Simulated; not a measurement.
# Run report: Gd, geometry relaxation (part 1 of 2)

Gd (P6₃/mmc, 2 atoms in the cell), computed with DFT PBE+U, scalar-relativistic, plane waves, PAW, Ueff = 6 eV on Gd f, spin-polarised.

The structure derives from an entry of the Crystallography Open Database. Figures and captions count atoms from 1; the log counts them from 0 in places.

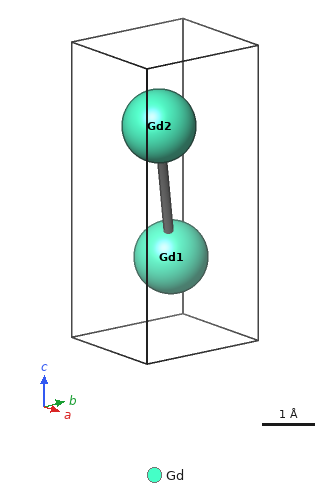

Figure 1. The structure as given in the input (ball-and-stick view of the cell of the calculation, seen slightly off an axis; atoms are numbered from 1 in the order of the input). Near neighbours in the crystal (not all of them lie inside the picture): Gd has 12 Gd at 3.58 to 3.64 Å.

### Input
```yaml
crystal:
  lattice:
    - [3.6425212243, 0.0, 0.0]
    - [-1.8212606121, 3.154515914, 0.0]
    - [0.0, 0.0, 5.7929711857]
  atoms:
    - { symbol: Gd, position: [0.3333333333, 0.6666666667, 0.25], spin: 8.23 }
    - { symbol: Gd, position: [0.6666666667, 0.3333333333, 0.75], spin: 8.23 }
basis:
  ecutwfc: 420
  ecutrho_ratio: 4
kpoints:
  mp_grid: { grid: [14, 14, 8] }
hamiltonian:
  xc: pbe
  hubbard:
    sites:
      - { species: Gd, l: f, u_eff: 6.0, starting_ns: start.occupation_matrices }
    ns_hold: { iters: 6 }
scf:
  occupations: { method: gaussian, width: 0.05 }
  lower_state_search: "off"
output:
  forces: true
  stress: true
  eigenvalues: true
  populations: true
magnetization:
  spin_polarized: true
relax:
  f_tol: 0.01
  max_steps: 40
  cell: { stress_tol: 0.1, fix: [volume] }
```

Run on 4 threads of AMD EPYC 7571, 32 GiB of memory available, shared host.

Run as:
```bash
dft run input.yaml --threads 4 --pin off --max-ram 10240MiB --backend cpu --events-out ev --progress --plain --runs-dir out
```

### Log
```
Gd: projections on atomic orbitals take those of the free atom [Kr 4d10] 4f7 5s2 5p6 5d1 6s2, of charge +0.00 (hamiltonian.pseudopotentials.projection_atoms); the dataset's partial waves leave at most 2.5e-4 of an orbital's norm unspanned inside its sphere
hamiltonian.hubbard.sites[].starting_ns: atoms 0, 1 take their starting occupation matrices from start.occupation_matrices, whose run converged (SHA-256 )
Engine: dft, x86_64-unknown-linux-gnu
Pseudopotentials: kind: paw
Pseudopotential: Gd, paw, valence charge 18, recommended cutoff 420 eV (normal), Gd.paw
Functional definition: PBE
  parameter kappa = 0.804
  parameter beta = 0.06672455060314922
  exchange = pbe_x(kappa = kappa, mu = beta*pi^2/3)
  correlation = pbe_c(beta = beta)
Crystal: 2 atoms, lattice volume = 66.564 Å³
Basis set: ecut = 420 eV, 1291 PW (Γ), exchange–correlation on 50×50×80 points (8 copies of the dense FFT grid, shifted against one another)
Bands: 32, of which v1, the nominal top of the filled ones, is band 18 counted from 1 (17 counted from 0)
Symmetry: 24 space group operations
Space group: P63/mmc (ITA 194), of the structure as read, at distance tolerance 4.1e-5 Å
Magnetic group: BNS 194.263 (UNI 1493), of the structure as read, at distance tolerance 4.1e-5 Å
k-points: 120 of 1568
Non-local potential: Gd, projectors of the file, l = 0: 3, l = 1: 2, l = 2: 2, l = 3: 3
PAW form: soft (Blöchl's): semilocal exchange-correlation on the pseudo side does not see the compensation charge
PAW one-centre angular grid: Gd, 590 points (default); XC on 64 Gauss nodes
Initial density: superposition of atomic densities (chi_scale 0.1, normalization cell)
Starting moments: Σ|m| = 16.46 μB on 2 of 2 sites
Initial wavefunctions: pseudopotential atomic-orbital guess
Functional: x = pbe(κ = 0.804, μ = 0.2195149727645171), c = pbe(β = 0.06672455060314922)
SCF iter   1: F=—  HF=-18659.317469 eV  |F-HF|=—  |Δ(HF+E_count)|=         —  Δρ=2.60e-1 (↑2.01e-1 ↓2.60e-1)  dr2=2.29e0  dr2_m=3.23e1  M=16.731 μB ∫|m|=16.731 μB  β_m=1.00  ethr=3.10e-3  ⟨swp⟩=5.8  Hψ=28612  notcnv=0
preconditioner: auto → Kerker (q_TF=auto, 2.463 Å⁻¹)  [metal: Δε(μ)=0.003 eV  Ē_g=14.067 eV  σ=0.050 eV  W_gap=0.03  n_scr=22 (ndim 8)  ℏωp=25.7 eV  f_vac=0.000  D(μ)=3.97/eV (n_scr^D=36)]
spin=Collinear: Kerker preconditioning applied to the charge; magnetization (m = ρ↑ − ρ↓) channel mixes plain (no charge-response kernel on spin).
SCF iter   2: F=—  HF=-18653.818525 eV  |F-HF|=—  |Δ(HF+E_count)|=    5.50e0  Δρ=3.91e-2 (↑1.17e-2 ↓3.91e-2)  dr2=9.88e-1  dr2_m=2.62e-1  M=15.928 μB ∫|m|=15.928 μB  β_m=0.30  ethr=3.10e-3  ⟨swp⟩=2.5  Hψ=19191  notcnv=0  defer=420
SCF iter   3: F=—  HF=-18659.687344 eV  |F-HF|=—  |Δ(HF+E_count)|=    5.87e0  Δρ=2.02e-2 (↑1.88e-2 ↓2.02e-2)  dr2=6.85e-2  dr2_m=2.21e-1  M=15.858 μB ∫|m|=15.858 μB  β_m=0.30  ethr=2.74e-3  ⟨swp⟩=2.9  Hψ=16723  notcnv=0  defer=480
SCF iter   4: F=—  HF=-18662.085340 eV  |F-HF|=—  |Δ(HF+E_count)|=    2.40e0  Δρ=1.38e-2 (↑1.38e-2 ↓1.24e-2)  dr2=2.30e-2  dr2_m=1.01e-1  M=15.791 μB ∫|m|=15.791 μB  β_m=0.30  ethr=1.90e-4  ⟨swp⟩=3.4  Hψ=19842  notcnv=0  defer=486
SCF iter   5: F=—  HF=-18663.266018 eV  |F-HF|=—  |Δ(HF+E_count)|=    1.18e0  Δρ=1.18e-2 (↑1.18e-2 ↓7.47e-3)  dr2=5.26e-3  dr2_m=5.62e-2  M=15.739 μB ∫|m|=15.739 μB  β_m=0.30  ethr=6.38e-5  ⟨swp⟩=3.2  Hψ=17944  notcnv=0  defer=486
SCF iter   6: F=—  HF=-18663.765789 eV  |F-HF|=—  |Δ(HF+E_count)|=   5.00e-1  Δρ=9.14e-3 (↑9.14e-3 ↓5.35e-3)  dr2=7.25e-3  dr2_m=3.16e-2  M=15.704 μB ∫|m|=15.704 μB  β_m=0.30  ethr=1.46e-5  ⟨swp⟩=3.0  Hψ=16865  notcnv=0  defer=486
Mixer restart at iter 6: flushing history
spin-set hold released at iteration 6 (site moments contracting): the magnetisation degrees of freedom join the quasi-Newton model from the next iteration; the mixer history was flushed
SCF iter   7: F=—  HF=-18664.025197 eV  |F-HF|=—  |Δ(HF+E_count)|=   2.59e-1  Δρ=6.34e-3 (↑6.34e-3 ↓3.45e-3)  dr2=4.66e-3  dr2_m=1.42e-2  M=15.675 μB ∫|m|=15.675 μB  β_m=0.30  ethr=1.46e-5  ⟨swp⟩=2.8  Hψ=15695  notcnv=0  defer=486
Mixer restart at iter 7: flushing history
SCF iter   8: F=—  HF=-18664.282600 eV  |F-HF|=—  |Δ(HF+E_count)|=         —  Δρ=1.33e-3 (↑1.05e-3 ↓1.33e-3)  dr2=2.40e-4  dr2_m=8.15e-4  M=15.607 μB ∫|m|=15.607 μB  β_m=0.30  ethr=1.30e-5  ⟨swp⟩=2.7  Hψ=16191  notcnv=0  defer=486
SCF iter   9: F=—  HF=-18664.283008 eV  |F-HF|=—  |Δ(HF+E_count)|=   4.07e-4  Δρ=9.50e-4 (↑8.56e-4 ↓9.50e-4)  dr2=1.45e-4  dr2_m=4.71e-4  M=15.603 μB ∫|m|=15.603 μB  β_m=0.65  ethr=6.66e-7  ⟨swp⟩=2.0  Hψ=12706  notcnv=0  defer=485
SCF iter  10: F=—  HF=-18664.283727 eV  |F-HF|=—  |Δ(HF+E_count)|=   7.20e-4  Δρ=1.89e-4 (↑7.80e-5 ↓1.89e-4)  dr2=4.60e-5  dr2_m=7.21e-6  M=15.591 μB ∫|m|=15.591 μB  β_m=0.62  ethr=4.02e-7  ⟨swp⟩=2.0  Hψ=11544  notcnv=0  defer=485
SCF iter  11: F=—  HF=-18664.283759 eV  |F-HF|=—  |Δ(HF+E_count)|=   3.12e-5  Δρ=1.35e-4 (↑3.22e-5 ↓1.35e-4)  dr2=2.68e-5  dr2_m=2.31e-6  M=15.589 μB ∫|m|=15.589 μB  β_m=0.81  ethr=1.28e-7  ⟨swp⟩=2.0  Hψ=11776  notcnv=0  defer=485
SCF iter  12: F=—  HF=-18664.283775 eV  |F-HF|=—  |Δ(HF+E_count)|=   1.60e-5  Δρ=3.84e-5 (↑1.24e-5 ↓3.84e-5)  dr2=2.62e-6  dr2_m=1.80e-7  M=15.588 μB ∫|m|=15.588 μB  β_m=0.91  ethr=7.45e-8  ⟨swp⟩=2.9  Hψ=11549  notcnv=0  defer=485
iter 13 did not close the SCF: its close was put off until two iterations running show no level that it waits for move by more than its bar (scf_convergence_deferred on its scf_iter line)
SCF iter  13: F=-18664.283776 eV  HF=-18664.283776 eV  |F-HF|=6.03e-8  |Δ(HF+E_count)|=   1.78e-6  Δρ=8.11e-6 (↑4.29e-6 ↓8.11e-6)  dr2=7.61e-8  dr2_m=1.59e-8  M=15.589 μB ∫|m|=15.589 μB  β_m=0.95  ethr=2.78e-10  ⟨swp⟩=10.8  Hψ=41648  notcnv=0
iter 14 did not close the SCF: its close was put off until two iterations running show no level that it waits for move by more than its bar (scf_convergence_deferred on its scf_iter line)
SCF iter  14: F=-18664.283776 eV  HF=-18664.283776 eV  |F-HF|=8.03e-9  |Δ(HF+E_count)|=   1.34e-7  Δρ=2.29e-6 (↑1.80e-6 ↓2.29e-6)  dr2=3.30e-9  dr2_m=1.98e-9  M=15.589 μB ∫|m|=15.589 μB  β_m=0.98  ethr=2.11e-10  ⟨swp⟩=2.9  Hψ=25838  notcnv=0
SCF iter  15: F=-18664.283776 eV  HF=-18664.283776 eV  |F-HF|=5.38e-10  |Δ(HF+E_count)|=   1.49e-8  Δρ=5.85e-7 (↑4.02e-7 ↓5.85e-7)  dr2=2.57e-10  dr2_m=1.10e-10  M=15.589 μB ∫|m|=15.589 μB  ethr=9.16e-12  ⟨swp⟩=2.0  Hψ=21466  notcnv=0
SCF 1 converged in 15 iterations: F = -18664.283776 eV  dr2 = 2.57e-10
  greatest PAW one-centre occupation: 0.999 electrons in one spin orbital (limit 2), on the Gd atom at site 1 (counted from 0), in its partial waves of l = 0
relax step   1: F+E_penalty+E_count = -18664.28377650 eV  Δ(F+E_penalty+E_count) = +0.000e0 eV  max|allowed force component| = 2.544e-17 eV/Å  Δτ_max = 0.0000 Å  P = +0.592 GPa  Ω = 66.564 Å³  fix = [volume]  reactions: volume +0.592 GPa  (15 SCF iters, dr2 threshold 1.00e-7 eV, accepted)
Initial density: handed on by an earlier stage of this run
Starting moments: Σ|m| = 16.46 μB on 2 of 2 sites; this step starts from the density that it was given
Initial wavefunctions: those handed on with the density
iter 1 solved again at ethr=2.36e-8 eV; its pass at ethr=3.10e-3 eV (dr2=8.48e-6 eV) is discarded
SCF iter   1: F=—  HF=-18664.284025 eV  |F-HF|=—  |Δ(HF+E_count)|=         —  Δρ=1.12e-3 (↑8.51e-4 ↓1.12e-3)  dr2=1.64e-5  dr2_m=5.89e-4  M=15.597 μB ∫|m|=15.597 μB  β_m=0.30  ethr=2.36e-8  ⟨swp⟩=3.3  Hψ=44826  notcnv=0
preconditioner: auto → Kerker (q_TF=auto, 2.463 Å⁻¹)  [metal: Δε(μ)=0.014 eV  Ē_g=14.866 eV  σ=0.050 eV  W_gap=0.15  n_scr=22 (ndim 8)  ℏωp=25.7 eV  f_vac=0.000  D(μ)=1.67/eV (n_scr^D=8)]
spin=Collinear: Kerker preconditioning applied to the charge; magnetization (m = ρ↑ − ρ↓) channel mixes plain (no charge-response kernel on spin).
SCF iter   2: F=—  HF=-18664.284181 eV  |F-HF|=—  |Δ(HF+E_count)|=   1.56e-4  Δρ=8.06e-4 (↑6.22e-4 ↓8.06e-4)  dr2=9.08e-6  dr2_m=3.10e-4  M=15.598 μB ∫|m|=15.598 μB  β_m=0.65  ethr=2.36e-8  ⟨swp⟩=2.0  Hψ=11996  notcnv=0
SCF iter   3: F=—  HF=-18664.284368 eV  |F-HF|=—  |Δ(HF+E_count)|=   1.87e-4  Δρ=2.48e-5 (↑1.61e-5 ↓2.48e-5)  dr2=2.54e-7  dr2_m=2.12e-7  M=15.600 μB ∫|m|=15.600 μB  β_m=0.82  ethr=2.36e-8  ⟨swp⟩=2.7  Hψ=13215  notcnv=0
SCF iter   4: F=—  HF=-18664.284368 eV  |F-HF|=—  |Δ(HF+E_count)|=   8.96e-7  Δρ=1.21e-5 (↑6.86e-6 ↓1.21e-5)  dr2=7.58e-8  dr2_m=4.75e-8  M=15.600 μB ∫|m|=15.600 μB  β_m=0.91  ethr=7.06e-10  ⟨swp⟩=2.0  Hψ=11815  notcnv=0
SCF iter   5: F=—  HF=-18664.284369 eV  |F-HF|=—  |Δ(HF+E_count)|=   3.61e-7  Δρ=5.83e-6 (↑3.22e-6 ↓5.83e-6)  dr2=3.26e-8  dr2_m=8.81e-9  M=15.600 μB ∫|m|=15.600 μB  β_m=0.85  ethr=2.11e-10  ⟨swp⟩=2.1  Hψ=11840  notcnv=0
SCF iter   6: F=—  HF=-18664.284369 eV  |F-HF|=—  |Δ(HF+E_count)|=   5.59e-8  Δρ=3.72e-6 (↑1.21e-6 ↓3.72e-6)  dr2=1.51e-8  dr2_m=2.84e-9  M=15.600 μB ∫|m|=15.600 μB  β_m=0.93  ethr=9.06e-11  ⟨swp⟩=2.0  Hψ=11682  notcnv=0
SCF iter   7: F=-18664.284369 eV  HF=-18664.284369 eV  |F-HF|=1.82e-11  |Δ(HF+E_count)|=   3.70e-8  Δρ=9.50e-7 (↑3.04e-7 ↓9.50e-7)  dr2=1.83e-9  dr2_m=9.80e-11  M=15.600 μB ∫|m|=15.600 μB  ethr=4.21e-11  ⟨swp⟩=2.3  Hψ=25319  notcnv=0
SCF 2 converged in 7 iterations: F = -18664.284369 eV  dr2 = 1.83e-9
relax step   2: F+E_penalty+E_count = -18664.28436886 eV  Δ(F+E_penalty+E_count) = -5.924e-4 eV  max|allowed force component| = 4.395e-17 eV/Å  Δτ_max = 0.0000 Å  P = +0.591 GPa  Ω = 66.564 Å³  energy of the carried Pulay correction = +1.771e-6 eV  fix = [volume]  reactions: volume +0.591 GPa  (7 SCF iters, dr2 threshold 2.00e-7 eV, accepted)
Initial wavefunctions: pseudopotential atomic-orbital guess (no wavefunctions were taken with the density)
iter 1 solved again at ethr=2.21e-8 eV; its pass at ethr=3.10e-3 eV (dr2=7.96e-6 eV) is discarded
```

Run time: the PBE+U fixed-volume relaxation behind this (2 atoms in its input) took 65 s of wall time on 4 threads of AMD EPYC 7571. The machine was shared, so the time is rough. The program was a development build.
